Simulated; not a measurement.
# Ag3Sb: a trial structure relaxed, part 2 of 2

Aim: relax Ag3Sb from this start, structure reported for this formula (Pmm2, No. 25), and see where it ends.

DFT PBE, scalar-relativistic, plane waves, PAW. The steps go on from the part before.

### 4 The relaxation

Input file input.yaml:

```yaml
crystal:
  lattice:
    - [3.1171568268, 0.0, 0.0]
    - [0.0, 4.8918380491, 0.0]
    - [0.0, 0.0, 5.2937388652]
  atoms:
    - { symbol: Ag, position: [0.5, 0.0, 0.49860387] }
    - { symbol: Ag, position: [0.0, 0.5, 0.3483306359] }
    - { symbol: Ag, position: [0.5, 0.5, 0.8242129153] }
    - { symbol: Sb, position: [0.0, 0.0, 0.0088525788] }
basis:
  ecutwfc: 420
kpoints:
  mp_grid: { grid: [14, 10, 10] }
hamiltonian:
  xc: pbe
scf:
  occupations: { method: gaussian, width: 0.1 }
output:
  forces: true
  stress: true
  eigenvalues: true
relax:
  adjacent_minimum: "off"
  f_tol: 0.01
  max_steps: 80
  cell: { stress_tol: 0.05 }
```

Started as:

```
$ dft run input.yaml --threads 1 --pin off --max-ram 2560MiB --backend cpu --events-out ev --progress --plain --runs-dir out
```

Output:

```text
Warning: RAYON_NUM_THREADS=1 ignored (pool sized by the plan → 1); use --threads N
Engine: dft, x86_64-unknown-linux-gnu
Pseudopotentials: kind: paw
Pseudopotential: Ag, paw, valence charge 19, recommended cutoff 420 eV (normal), Ag.paw
Pseudopotential: Sb, paw, valence charge 15, recommended cutoff 420 eV (normal), Sb.paw
Functional definition: PBE
  parameter kappa = 0.804
  parameter beta = 0.06672455060314922
  exchange = pbe_x(kappa = kappa, mu = beta*pi^2/3)
  correlation = pbe_c(beta = beta)
Crystal: 4 atoms, lattice volume = 80.722 Å³
Basis set: ecut = 420 eV, 1579 PW (Γ), exchange–correlation on 48×72×72 points (8 copies of the dense FFT grid, shifted against one another)
Bands: 44, of which v1, the nominal top of the filled ones, is band 36 counted from 1 (35 counted from 0)
Symmetry: 4 space group operations
Space group: Pmm2 (ITA 25), of the structure as read, at distance tolerance 4.3e-5 Å
k-points: 288 of 1400 (time reversal used)
Non-local potential: Ag, projectors of the file, l = 0: 3, l = 1: 2, l = 2: 2, l = 3: 1
Non-local potential: Sb, projectors of the file, l = 0: 2, l = 1: 2, l = 2: 2, l = 3: 2
PAW form: soft (Blöchl's): semilocal exchange-correlation on the pseudo side does not see the compensation charge
PAW one-centre angular grid: Ag, 590 points (default); XC on 64 Gauss nodes
PAW one-centre angular grid: Sb, 590 points (default); XC on 64 Gauss nodes
Initial density: superposition of atomic densities (neutral atoms: chi_scale 0, normalization atom), corrected by the library's trained network
Initial wavefunctions: pseudopotential atomic-orbital guess
Functional: x = pbe(κ = 0.804, μ = 0.2195149727645171), c = pbe(β = 0.06672455060314922)
SCF iter   1: F=—  HF=-29255.831271 eV  |F-HF|=—  |Δ(HF+E_count)|=         —  Δρ=2.19e-3  dr2=9.68e-3  ethr=1.77e-3  ⟨swp⟩=6.9  Hψ=49264  notcnv=0  defer=106
preconditioner: auto → Kerker (q_TF=auto, 2.677 Å⁻¹)  [metal: Δε(μ)=0.006 eV  Ē_g=9.741 eV  σ=0.100 eV  W_gap=0.04  n_scr=30 (ndim 8)  ℏωp=25.5 eV  f_vac=0.000  D(μ)=1.21/eV (n_scr^D=4)]
SCF iter   2: F=—  HF=-29255.830568 eV  |F-HF|=—  |Δ(HF+E_count)|=   7.03e-4  Δρ=1.35e-3  dr2=4.57e-3  ethr=1.34e-5  ⟨swp⟩=2.0  Hψ=17140  notcnv=0  defer=163
SCF iter   3: F=—  HF=-29255.829667 eV  |F-HF|=—  |Δ(HF+E_count)|=   9.01e-4  Δρ=4.32e-4  dr2=4.26e-4  ethr=6.35e-6  ⟨swp⟩=2.0  Hψ=14239  notcnv=0  defer=163
SCF iter   4: F=—  HF=-29255.829570 eV  |F-HF|=—  |Δ(HF+E_count)|=   9.76e-5  Δρ=1.93e-4  dr2=2.64e-5  ethr=5.92e-7  ⟨swp⟩=2.1  Hψ=16427  notcnv=0  defer=163
SCF iter   5: F=—  HF=-29255.829564 eV  |F-HF|=—  |Δ(HF+E_count)|=   5.68e-6  Δρ=5.09e-5  dr2=4.54e-6  ethr=3.67e-8  ⟨swp⟩=2.0  Hψ=17393  notcnv=0  defer=163
SCF iter   6: F=—  HF=-29255.829563 eV  |F-HF|=—  |Δ(HF+E_count)|=   7.00e-7  Δρ=1.71e-5  dr2=3.85e-7  ethr=6.30e-9  ⟨swp⟩=2.6  Hψ=17929  notcnv=0  defer=163
SCF iter   7: F=-29255.829563 eV  HF=-29255.829563 eV  |F-HF|=2.26e-8  |Δ(HF+E_count)|=   8.45e-8  Δρ=5.62e-6  dr2=2.81e-8  ethr=1.39e-10  ⟨swp⟩=9.5  Hψ=55640  notcnv=0
SCF 1 converged in 7 iterations: F = -29255.829563 eV  dr2 = 2.81e-8
relax step   1: F+E_penalty+E_count = -29255.82956312 eV  Δ(F+E_penalty+E_count) = +0.000e0 eV  max|allowed force component| = 5.817e-2 eV/Å  Δτ_max = 0.0000 Å  P = -0.156 GPa  Ω = 80.722 Å³  (7 SCF iters, dr2 threshold 1.00e-7 eV, accepted)
Crystal: 4 atoms, lattice volume = 80.515 Å³
Basis set: ecut = 420 eV, 1563 PW (Γ), exchange–correlation on 48×72×72 points (8 copies of the dense FFT grid, shifted against one another)
Initial density: handed on by an earlier stage of this run
Initial wavefunctions: those handed on with the density
iter 1 solved again at ethr=7.69e-7 eV; its pass at ethr=3.10e-3 eV (dr2=5.53e-4 eV) is discarded
SCF iter   1: F=—  HF=-29255.838791 eV  |F-HF|=—  |Δ(HF+E_count)|=         —  Δρ=8.32e-4  dr2=4.50e-4  ethr=7.69e-7  ⟨swp⟩=2.0  Hψ=64414  notcnv=0
preconditioner: auto → Kerker (q_TF=auto, 2.678 Å⁻¹)  [metal: Δε(μ)=0.008 eV  Ē_g=9.740 eV  σ=0.100 eV  W_gap=0.05  n_scr=30 (ndim 8)  ℏωp=25.5 eV  f_vac=0.000  D(μ)=1.18/eV (n_scr^D=4)]
SCF iter   2: F=—  HF=-29255.838750 eV  |F-HF|=—  |Δ(HF+E_count)|=   4.09e-5  Δρ=4.93e-4  dr2=1.59e-4  ethr=6.26e-7  ⟨swp⟩=1.0  Hψ=12674  notcnv=0
SCF iter   3: F=—  HF=-29255.838758 eV  |F-HF|=—  |Δ(HF+E_count)|=   8.44e-6  Δρ=1.24e-4  dr2=1.65e-5  ethr=2.21e-7  ⟨swp⟩=2.1  Hψ=18142  notcnv=0
SCF iter   4: F=—  HF=-29255.838758 eV  |F-HF|=—  |Δ(HF+E_count)|=   3.71e-7  Δρ=3.35e-5  dr2=1.57e-6  ethr=2.29e-8  ⟨swp⟩=1.5  Hψ=13463  notcnv=0
SCF iter   5: F=-29255.838758 eV  HF=-29255.838758 eV  |F-HF|=2.29e-7  |Δ(HF+E_count)|=   2.31e-7  Δρ=1.67e-5  dr2=2.79e-7  ethr=5.56e-10  ⟨swp⟩=5.4  Hψ=49314  notcnv=0
SCF 2 converged in 5 iterations: F = -29255.838758 eV  dr2 = 2.79e-7
relax step   2: F+E_penalty+E_count = -29255.83875762 eV  Δ(F+E_penalty+E_count) = -9.195e-3 eV  max|allowed force component| = 5.415e-3 eV/Å  Δτ_max = 0.0132 Å  P = +0.032 GPa  Ω = 80.515 Å³  energy of the carried Pulay correction = +7.224e-5 eV  (5 SCF iters, dr2 threshold 4.00e-7 eV, accepted)
Crystal: 4 atoms, lattice volume = 80.840 Å³
Basis set: ecut = 420 eV, 1569 PW (Γ), exchange–correlation on 48×72×72 points (8 copies of the dense FFT grid, shifted against one another)
iter 1 solved again at ethr=1.38e-6 eV; its pass at ethr=3.10e-3 eV (dr2=9.97e-4 eV) is discarded
SCF iter   1: F=—  HF=-29255.842567 eV  |F-HF|=—  |Δ(HF+E_count)|=         —  Δρ=1.11e-3  dr2=9.89e-4  ethr=1.38e-6  ⟨swp⟩=2.1  Hψ=68113  notcnv=0
preconditioner: auto → Kerker (q_TF=auto, 2.676 Å⁻¹)  [metal: Δε(μ)=0.044 eV  Ē_g=9.722 eV  σ=0.100 eV  W_gap=0.25  n_scr=30 (ndim 8)  ℏωp=25.5 eV  f_vac=0.000  D(μ)=1.01/eV (n_scr^D=4)]
SCF iter   2: F=—  HF=-29255.842482 eV  |F-HF|=—  |Δ(HF+E_count)|=   8.47e-5  Δρ=7.00e-4  dr2=4.42e-4  ethr=1.37e-6  ⟨swp⟩=1.0  Hψ=12672  notcnv=0
SCF iter   3: F=—  HF=-29255.842440 eV  |F-HF|=—  |Δ(HF+E_count)|=   4.23e-5  Δρ=1.63e-4  dr2=3.25e-5  ethr=6.14e-7  ⟨swp⟩=2.0  Hψ=17283  notcnv=0
SCF iter   4: F=—  HF=-29255.842448 eV  |F-HF|=—  |Δ(HF+E_count)|=   8.67e-6  Δρ=6.97e-5  dr2=5.92e-6  ethr=4.52e-8  ⟨swp⟩=2.2  Hψ=17905  notcnv=0
SCF iter   5: F=—  HF=-29255.842447 eV  |F-HF|=—  |Δ(HF+E_count)|=   1.06e-6  Δρ=2.15e-5  dr2=4.54e-7  ethr=8.22e-9  ⟨swp⟩=2.0  Hψ=17209  notcnv=0
SCF iter   6: F=-29255.842447 eV  HF=-29255.842447 eV  |F-HF|=2.19e-8  |Δ(HF+E_count)|=   5.32e-8  Δρ=7.37e-6  dr2=4.52e-8  ethr=5.56e-10  ⟨swp⟩=4.9  Hψ=45229  notcnv=0
SCF 3 converged in 6 iterations: F = -29255.842447 eV  dr2 = 4.52e-8
relax step   3: F+E_penalty+E_count = -29255.84244708 eV  Δ(F+E_penalty+E_count) = -3.689e-3 eV  max|allowed force component| = 4.554e-2 eV/Å  Δτ_max = 0.0119 Å  P = -0.163 GPa  Ω = 80.840 Å³  energy of the carried Pulay correction = -4.102e-5 eV  (6 SCF iters, dr2 threshold 4.00e-7 eV, accepted)
[... 10 lines left out ...]
relax step   4: F+E_penalty+E_count = -29255.84385407 eV  Δ(F+E_penalty+E_count) = -1.407e-3 eV  max|allowed force component| = 5.065e-2 eV/Å  Δτ_max = 0.0215 Å  P = +0.229 GPa  Ω = 80.429 Å³  energy of the carried Pulay correction = +1.025e-4 eV  (5 SCF iters, dr2 threshold 4.00e-7 eV, accepted)
[... 10 lines left out ...]
relax step   5: F+E_penalty+E_count = -29255.84483839 eV  Δ(F+E_penalty+E_count) = -9.843e-4 eV  max|allowed force component| = 1.430e-2 eV/Å  Δτ_max = 0.0226 Å  P = -0.166 GPa  Ω = 80.753 Å³  energy of the carried Pulay correction = -1.079e-5 eV  (5 SCF iters, dr2 threshold 4.00e-7 eV, accepted)
[... 10 lines left out ...]
relax step   6: F+E_penalty+E_count = -29255.84497732 eV  Δ(F+E_penalty+E_count) = -1.389e-4 eV  max|allowed force component| = 1.730e-2 eV/Å  Δτ_max = 0.0049 Å  P = +0.251 GPa  Ω = 80.321 Å³  energy of the carried Pulay correction = +1.403e-4 eV  (5 SCF iters, dr2 threshold 1.41e-7 eV, rejected (line search))
[... 13 lines left out ...]
relax step   7: F+E_penalty+E_count = -29255.84512696 eV  Δ(F+E_penalty+E_count) = -2.886e-4 eV  max|allowed force component| = 1.613e-3 eV/Å  Δτ_max = 0.0043 Å  P = -0.005 GPa  Ω = 80.600 Å³  energy of the carried Pulay correction = +4.260e-5 eV  (8 SCF iters, accepted)
[... 13 lines left out ...]
relax step   8: F+E_penalty+E_count = -29255.84517288 eV  Δ(F+E_penalty+E_count) = -4.591e-5 eV  max|allowed force component| = 7.743e-4 eV/Å  Δτ_max = 0.0035 Å  P = +0.015 GPa  Ω = 80.581 Å³  energy of the carried Pulay correction = +4.921e-5 eV  (9 SCF iters, accepted)
Basis set: ecut = 420 eV, 1557 PW (Γ), exchange–correlation on 48×64×72 points (8 copies of the dense FFT grid, shifted against one another)
Initial wavefunctions: pseudopotential atomic-orbital guess (no wavefunctions were taken with the density)
iter 1 solved again at ethr=5.90e-8 eV; its pass at ethr=3.10e-3 eV (dr2=4.25e-5 eV) is discarded
SCF iter   1: F=—  HF=-29255.844961 eV  |F-HF|=—  |Δ(HF+E_count)|=         —  Δρ=1.24e-4  dr2=1.23e-6  ethr=5.90e-8  ⟨swp⟩=3.3  Hψ=79225  notcnv=0
preconditioner: auto → Kerker (q_TF=auto, 2.678 Å⁻¹)  [metal: Δε(μ)=0.009 eV  Ē_g=9.748 eV  σ=0.100 eV  W_gap=0.05  n_scr=30 (ndim 8)  ℏωp=25.5 eV  f_vac=0.000  D(μ)=1.06/eV (n_scr^D=4)]
SCF iter   2: F=—  HF=-29255.844944 eV  |F-HF|=—  |Δ(HF+E_count)|=   1.69e-5  Δρ=6.37e-5  dr2=3.25e-7  ethr=1.71e-9  ⟨swp⟩=2.2  Hψ=19042  notcnv=0
SCF iter   3: F=—  HF=-29255.844952 eV  |F-HF|=—  |Δ(HF+E_count)|=   7.54e-6  Δρ=3.26e-6  dr2=3.74e-9  ethr=4.52e-10  ⟨swp⟩=2.0  Hψ=21543  notcnv=0
SCF iter   4: F=—  HF=-29255.844952 eV  |F-HF|=—  |Δ(HF+E_count)|=   2.75e-9  Δρ=1.05e-6  dr2=3.33e-10  ethr=5.20e-12  ⟨swp⟩=2.0  Hψ=22153  notcnv=0
SCF iter   5: F=-29255.844952 eV  HF=-29255.844952 eV  |F-HF|=7.28e-12  |Δ(HF+E_count)|=  6.40e-10  Δρ=1.89e-7  dr2=2.92e-11  ethr=1.00e-12  ⟨swp⟩=5.8  Hψ=46133  notcnv=0
SCF 9 converged in 5 iterations: F = -29255.844952 eV  dr2 = 2.92e-11
relax step   9: F+E_penalty+E_count = -29255.84495168 eV  Δ(F+E_penalty+E_count) = +2.212e-4 eV  max|allowed force component| = 7.688e-4 eV/Å  Δτ_max = 0.0000 Å  P = +0.012 GPa  Ω = 80.581 Å³  stress off target by 1.49e-2 GPa  SCF on the basis re-selected at this cell (its energy is not comparable with the rows above)  (5 SCF iters)
basis re-selected at this cell: Δ(F+E_penalty+E_count) = +2.212e-4 eV, ΔP = -0.004 GPa vs the last step (what re-selecting the basis moved, of the pressure what is left beyond the Pulay correction that the steps carried, after the strain that the cell walked since its last selection, with what the two solves' SCF thresholds leave and, on support functions, any second-order correction that the steps lacked; it is no measure of the basis error at this ecutwfc). The dense FFT grid was sized anew with the basis: this SCF ran on 24×32×36 points, the steps before it on 24×36×36, so part of this shift can come from that change (see relax.cell in the input reference). This SCF's stress stands 1.49e-2 GPa from its target on what of the cell is left free (relax.cell.stress_tol is 5.00e-2 GPa) and its largest allowed force component is 7.69e-4 eV/Å (relax.f_tol is 1.00e-2 eV/Å): within both
SCF converged after 5 iterations
Free energy (F): -29255.844952 eV
Harris-Foulkes:  -29255.844952 eV  (|F-HF|=7.28e-12)
Internal energy: -29255.839662 eV  (E = F + TS)
E sigma→0 (E₀):  -29255.842307 eV
Entropy (-TS):   -0.005290 eV (-1.323 meV/atom)
Fermi energy:    14.917365 eV
--- Per-component energies (eV) ---
  E_band       = -943.444828
  E_kinetic    = 1787.615561
  E_local      = -8695.343289  (includes V_loc(G=0)·N_el)
  E_nonlocal   = 603.136892
  E_hartree    = 3945.375813
  E_xc         = -692.303363
  E_vxc        = -799.901504  (∫ρ·V_xc dr)
  E_paw        = -16281.950111  (= ΣΔE_a)
  E_vpaw       = -1729.705112  (= ΣTr[D̂ρ^β])
  E_aug_tail   = 0.000950  (compensation charges beyond the density's cutoff)
  E_ewald      = -9922.372113
  E_smearing   = -0.005290  (= −TS)
  E_closure    = 0.000000  (closes the sum)
  Σ components = -29255.844952   (vs F -29255.844952, Δ=0.00e0)
--- Forces (eV/Å), atoms counted from 1 ---
  atom   1  Ag    -0.00000000    -0.00000000     0.00014047
  atom   2  Ag     0.00000000     0.00000000     0.00048795
  atom   3  Ag     0.00000000    -0.00000000     0.00014035
  atom   4  Sb     0.00000000    -0.00000000    -0.00076886
  max |Σ_I F_I| component: 9.90e-8 eV/Å
--- Stress (GPa, compression-positive) ---
        0.013176      -0.000000       0.000000
       -0.000000       0.014887       0.000000
        0.000000       0.000000       0.006972
  P = ⅓ Tr σ = 0.0117 GPa (0.117 kbar)
--- Band table (eV; the first three rows and the last of 288) ---
  k-point 0: bands = ["-77.1980", "-77.1929", "-77.0462", "-40.7289", "-40.7211", "-40.6594", "-40.6538", "-40.6537", "-40.6492", "-40.5451", "-40.5229", "-40.4794", "-14.4282", "-14.3496", "-14.3391", "-14.3240", "-14.3220", "3.5774", "8.8930", "9.2495", "9.3087", "9.3594", "9.9867", "10.0694", "10.1945", "10.4932", "10.5638", "10.6389", "10.6953", "10.7317", "11.0450", "11.6067", "11.6193", "12.2643", "12.2707", "13.0391", "15.5548", "17.8113", "19.3007", "19.4678", "21.2869", "21.9484", "23.2460", "25.2491"]
  k-point 1: bands = ["-77.1980", "-77.1929", "-77.0462", "-40.7288", "-40.7211", "-40.6594", "-40.6538", "-40.6532", "-40.6492", "-40.5451", "-40.5236", "-40.4795", "-14.4282", "-14.3495", "-14.3391", "-14.3239", "-14.3220", "3.6082", "8.9003", "9.2372", "9.2627", "9.3956", "9.9909", "10.0975", "10.1145", "10.4547", "10.5442", "10.6316", "10.6900", "10.7254", "10.9617", "11.5634", "11.6210", "11.8969", "12.4448", "13.5923", "15.5945", "17.8781", "18.9211", "19.1265", "21.8305", "22.3895", "23.2236", "25.1081"]
  k-point 2: bands = ["-77.1980", "-77.1929", "-77.0462", "-40.7287", "-40.7211", "-40.6593", "-40.6539", "-40.6516", "-40.6492", "-40.5451", "-40.5253", "-40.4796", "-14.4282", "-14.3494", "-14.3391", "-14.3237", "-14.3220", "3.6931", "8.8105", "9.1421", "9.3020", "9.4622", "9.9694", "10.0020", "10.1787", "10.3279", "10.5027", "10.6137", "10.6800", "10.7086", "10.8398", "11.4419", "11.4944", "11.6253", "12.8640", "14.3053", "15.8444", "18.0604", "18.1587", "18.6567", "22.7514", "23.3210", "23.3401", "24.6899"]
  k-point 287: bands = ["-77.1959", "-77.1931", "-77.0454", "-40.7368", "-40.7021", "-40.6825", "-40.6734", "-40.6708", "-40.6295", "-40.5496", "-40.5258", "-40.4936", "-14.3823", "-14.3715", "-14.3272", "-14.3193", "-14.3159", "5.8880", "8.9697", "9.0720", "9.3918", "9.6244", "9.8782", "10.1385", "10.2829", "10.4907", "10.6629", "10.8552", "11.1518", "11.1530", "11.1745", "11.4326", "11.5311", "11.5996", "12.8665", "13.0418", "14.9116", "16.2396", "16.3188", "17.0906", "21.7102", "22.9879", "24.2453", "25.5371"]
--- Relaxed structure (8 steps of the walk, 7 accepted, 1 SCFs on fresh bases) ---
  F+E_penalty+E_count = -29255.84495168 eV   max|allowed force component| = 7.688e-4 eV/Å   (the final SCF, on the basis selected at the relaxed cell)
  cell:  # Å, volume = 80.5811 Å³
    - [3.2481040952174367, -3.554269695724071e-18, 8.681899276667745e-35]
    - [-5.577811031136054e-18, 4.786819889466624, -2.5750754910945632e-33]
    - [1.4744111438188037e-34, -2.7866370618175388e-33, 5.182703317536924]
  atoms:
    - { symbol: Ag, position: [0.5, -9.591851145769062e-35, 0.49689689886834376] }
    - { symbol: Ag, position: [3.692633726833879e-34, 0.5, 0.3507726802209744] }
    - { symbol: Ag, position: [0.5, 0.5, 0.8295268394254577] }
    - { symbol: Sb, position: [-1.5844429198915668e-34, 1.6978429788161146e-34, 0.0028035814852244464] }
```

Wall time 6.1 min (1 thread of Intel Xeon 6975P-C (Granite Rapids), shared host); peak memory 0.94 GiB.

Step by step:

```csv
step,E - E(step 1) (eV/cell),largest force component (eV/Å),pressure (GPa),volume (Å³)
1,0.0000,0.0582,-0.16,80.72
2,-0.0092,0.0054,0.03,80.52
3,-0.0129,0.0455,-0.16,80.84
4,-0.0143,0.0507,0.23,80.43
5,-0.0153,0.0143,-0.17,80.75
6,-0.0154,0.0173,0.25,80.32
7,-0.0156,0.0016,0.00,80.60
8,-0.0156,0.0008,0.02,80.58
9,-0.0154,0.0008,0.01,80.58
```

Step 1 is the start. Step 9 repeats the geometry before it on a plane-wave basis chosen anew for that cell, so its energy need not be comparable with the rows above. Step 6 was tried and not accepted.

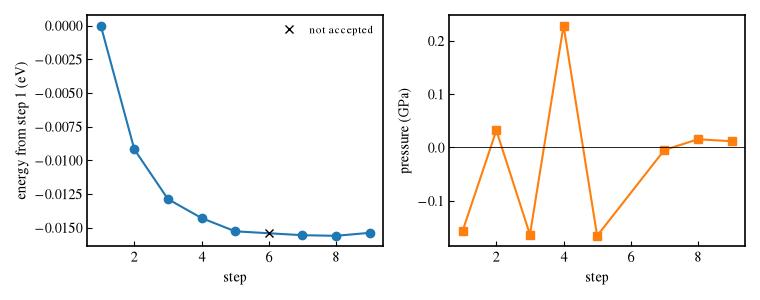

Energy and pressure along the relaxation.

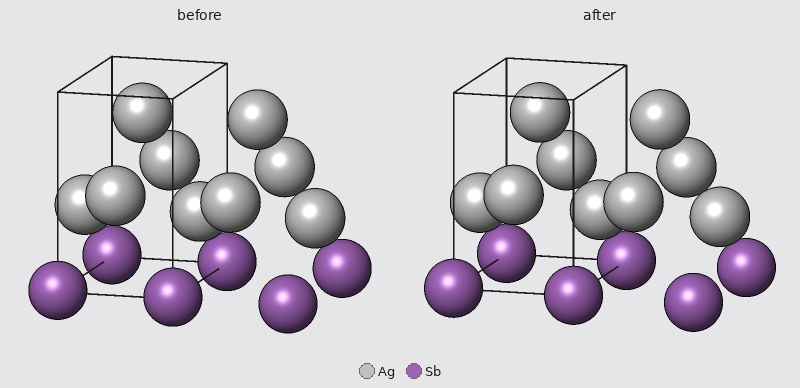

The structure before (left) and after (right) the relaxation, drawn at the same scale.

|  | before | after | change |
| --- | --- | --- | --- |
| a (Å) | 3.117 | 3.248 | +4.2 % |
| b (Å) | 4.892 | 4.787 | -2.1 % |
| c (Å) | 5.294 | 5.183 | -2.1 % |
| volume (Å³/atom) | 20.18 | 20.15 | -0.2 % |
| shortest distance (Å) | 2.962 | 2.950 | -0.4 % |
| space group (0.01 Å) | Pmm2 | Pmm2 | same |

The run keeps the 4 symmetry operations of the start, so it could not have lowered the symmetry.

### 5 Variant: mp_grid.grid [11, 8, 8], xc pbesol, hubbard.sites [{species: Ag, l: d, u_eff: 2.0}], hubbard.double_counting fll, ecutwfc left out

Input file input.yaml:

```yaml
crystal:
  lattice:
    - [3.2481040952, 0.0, 0.0]
    - [0.0, 4.7868198895, 0.0]
    - [0.0, 0.0, 5.1827033175]
  atoms:
    - { symbol: Ag, position: [0.5, 0.0, 0.4968968989] }
    - { symbol: Ag, position: [0.0, 0.5, 0.3507726802] }
    - { symbol: Ag, position: [0.5, 0.5, 0.8295268394] }
    - { symbol: Sb, position: [0.0, 0.0, 0.0028035815] }
kpoints:
  mp_grid: { grid: [11, 8, 8] }
hamiltonian:
  xc: pbesol
  hubbard: { sites: [{ species: Ag, l: d, u_eff: 2.0 }], double_counting: fll }
scf:
  occupations: { method: gaussian, width: 0.1 }
output:
  forces: true
  eigenvalues: true
  stress: true
```

Started as:

```
$ dft run input.yaml --threads 1 --pin off --max-ram 2560MiB --backend cpu --events-out ev --progress --plain --runs-dir out
```

Output (excerpt; [...] marks lines left out):

```text
Warning: RAYON_NUM_THREADS=1 ignored (pool sized by the plan → 1); use --threads N
Ag: projections on atomic orbitals take those of the free atom [Ar 3d10] 4s2 4p6 4d10 5s1, of charge +0.00 (hamiltonian.pseudopotentials.projection_atoms); the dataset's partial waves leave at most 1.2e-5 of an orbital's norm unspanned inside its sphere
Sb: projections on atomic orbitals take those of the free atom [Kr] 4d10 5s2 5p3, of charge +0.00 (hamiltonian.pseudopotentials.projection_atoms); the dataset's partial waves leave at most 3.6e-6 of an orbital's norm unspanned inside its sphere
[...]
Pseudopotentials: kind: paw
Pseudopotential: Ag, paw, valence charge 19, recommended cutoff 420 eV (normal), Ag.paw
Pseudopotential: Sb, paw, valence charge 15, recommended cutoff 420 eV (normal), Sb.paw
Functional definition: PBEsol
[...]
Crystal: 4 atoms, lattice volume = 80.581 Å³
[...]
SCF iter   1: F=—  HF=-28974.664735 eV  |F-HF|=—  |Δ(HF+E_count)|=         —  Δρ=4.79e-2  dr2=2.15e0  ethr=2.97e-3  ⟨swp⟩=1.3  Hψ=32323  notcnv=0
[...]
SCF iter   9: F=-28974.043503 eV  HF=-28974.043503 eV  |F-HF|=2.44e-8  |Δ(HF+E_count)|=   2.07e-7  Δρ=5.99e-6  dr2=4.53e-8  ethr=1.39e-10  ⟨swp⟩=9.9  Hψ=30265  notcnv=0
[...]
SCF converged after 9 iterations
Free energy (F): -28974.043503 eV
[...]
E sigma→0 (E₀):  -28974.041139 eV
Entropy (-TS):   -0.004729 eV (-1.182 meV/atom)
Fermi energy:    14.656593 eV
[...]
--- Forces (eV/Å), atoms counted from 1 ---
  atom   1  Ag     0.00000000    -0.00000000     0.00770815
  atom   2  Ag    -0.00000000     0.00000000     0.06568014
  atom   3  Ag     0.00000000    -0.00000000    -0.07980341
  atom   4  Sb     0.00000000     0.00000000     0.00639151
[...]
--- Stress (GPa, compression-positive) ---
       -4.522353       0.000000      -0.000000
        0.000000      -4.543651       0.000000
       -0.000000       0.000000      -4.214232
  P = ⅓ Tr σ = -4.4267 GPa (-44.267 kbar)
--- Band table (eV; the first three rows and the last of 150) ---
[...]
Occupation matrices written to <dir>
```

It took 28 s on 1 thread of Intel Xeon 6975P-C (Granite Rapids), shared host; peak memory 0.83 GiB.

| run | ending | energy change | pressure (GPa) | gap (eV) | force (eV/Å) | cycles | time |
| --- | --- | --- | --- | --- | --- | --- | --- |
| step 4 | converged | - | 0.0 | 0.00 | 0.00 | - | 6.1 min |
| variant | converged | not comparable | -4.4 | 0.00 | 0.08 | 9 | 28 s |

After a change of functional the difference of the totals has no physical meaning; the pressure goes from 0.0 to -4.4 GPa and the largest force goes from 0.00 to 0.08 eV/Å. The k-point mesh and Hubbard U changed too.

### 6 Results

This closing draws on all 2 parts. Changes of volume or cell count from the first structure of part 1.

Formation energies count from the elements, computed with the same settings in runs not shown here.

| quantity | value |
| --- | --- |
| cell | a = 3.248 Å, b = 4.787 Å, c = 5.183 Å, α = 90.00°, β = 90.00°, γ = 90.00° |
| space group | Pmm2 (No. 25) |
| volume | 20.15 Å³/atom |
| gap on the mesh | none (metal) |
| formation energy from the elements | +0.075 eV/atom |

**Reading.** The space group stayed Pmm2, and from the first guess the volume went from 18.83 to 20.15 Å³/atom. The formation energy of +0.07 eV/atom is positive, so the elements lie lower than this structure; another structure of the compound can lie lower. The runs treat Sb without spin-orbit coupling.
